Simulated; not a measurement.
**Run report: Si₂H₄O₂F₂, single-point calculation**

Si₂H₄O₂F₂, computed with RKS r2SCAN0-D4/def2-TZVPP.

The geometry comes from this level: PBE0-D4/def2-TZVP.

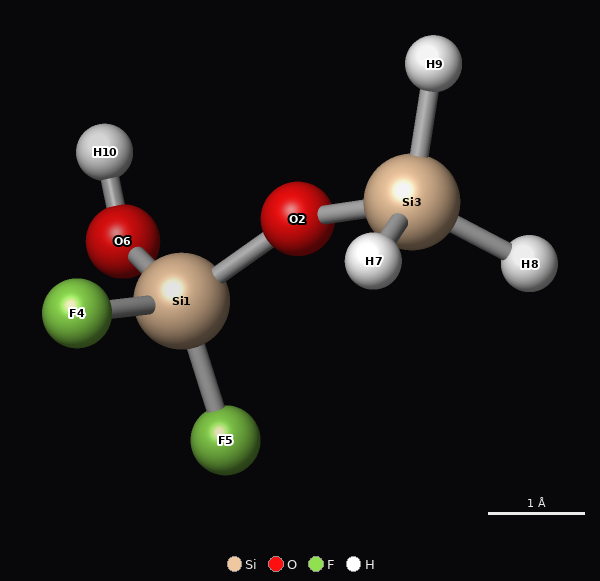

*The input geometry (ball-and-stick view, seen at a tilt; atoms are numbered from 1 in the order of the input).*

Bond lengths as drawn: F–Si 1.57 to 1.58 Å, H–O 0.96 Å, H–Si 1.48 Å and O–Si 1.60 to 1.64 Å.

## Input file
```yaml
crystal:
  periodic: [false, false, false]
  atoms:
    - {symbol: Si, position_ang: [0.623952, 1.258520, -0.318738]}
    - {symbol: O, position_ang: [-0.151901, -0.142030, -0.337283]}
    - {symbol: Si, position_ang: [-1.427250, -1.036815, -0.864645]}
    - {symbol: F, position_ang: [-0.332652, 2.357801, 0.291966]}
    - {symbol: F, position_ang: [0.977396, 1.725824, -1.779048]}
    - {symbol: O, position_ang: [2.014260, 1.178727, 0.489773]}
    - {symbol: H, position_ang: [-2.612416, -0.165184, -1.056305]}
    - {symbol: H, position_ang: [-1.067551, -1.689173, -2.146316]}
    - {symbol: H, position_ang: [-1.712397, -2.062938, 0.165596]}
    - {symbol: H, position_ang: [2.032277, 0.762773, 1.351709]}
basis:
  gaussian: {orbitals: def2-TZVPP}
hamiltonian: {xc: {name: r2SCAN0}, dispersion: d4}
```

Command:
```bash
dft run in.yaml --threads 4 --pin off --events-out ev --progress --plain --max-ram 46080MiB --backend cpu
```

## What the program printed
```
Functional definition: r2SCAN0
  name "r2SCAN0"
  cite "Bursch, Neugebauer, Ehlert & Grimme, J. Chem. Phys. 156, 134105 (2022) doi:10.1063/5.0086040"
  cite "Furness, Kaplan, Ning, Perdew & Sun, J. Phys. Chem. Lett. 11, 8208 (2020) doi:10.1021/acs.jpclett.0c02405"
  cite "Furness, Kaplan, Ning, Perdew & Sun, J. Phys. Chem. Lett. 11, 9248 (2020) doi:10.1021/acs.jpclett.0c03077"
  parent r2scan
  parameter a = 0.25
  parameter k0 = 0.174
  parameter k1 = 0.065
  parameter a1 = 4.9479
  exchange = (1 - a)*r2scan_x(k0 = k0, k1 = k1, a1 = a1) + a*exact_x
  correlation = r2scan_c
1432 factors; their error is unknown
mean field evaluation 1: about -25345.7903 eV, gradient 7.6e1 eV
mean field evaluation 2: about -25339.2631 eV, gradient 9.8e1 eV
mean field evaluation 4: about -25353.9298 eV, gradient 4.1e0 eV
mean field evaluation 8: about -25353.9528 eV, gradient 6.3e-2 eV
mean field evaluation 16: about -25354.0165 eV, gradient 3.4e-5 eV
mean field -25354.01654219 eV, -931.7429223558 hartree, gradient 3.4e-5 eV, S^2 0.000000; 0 other end points of the search recorded, 0 dependent functions left out
reference -25354.01655251 eV, -931.7429227350 hartree; 33, 33 occupied and 231, 231 virtual orbitals, 1432 factors
Total energy: -25354.08407471 eV, -931.7454041302 hartree
```

## Key numbers

- outcome: converged
- total energy: −25354.0841 eV
- mean-field energy: −25354.0166 eV
- dispersion energy: −0.0675 eV
- SCF solution under orbital rotations: stable
- hardware: 4 CPU threads, shared host
- wall time: 3.5 s (CPU time 13 s)
- peak memory: 0.66 GiB

Hardware: 4 threads of AMD EPYC 7R13. The machine was shared, and the program was a development build.
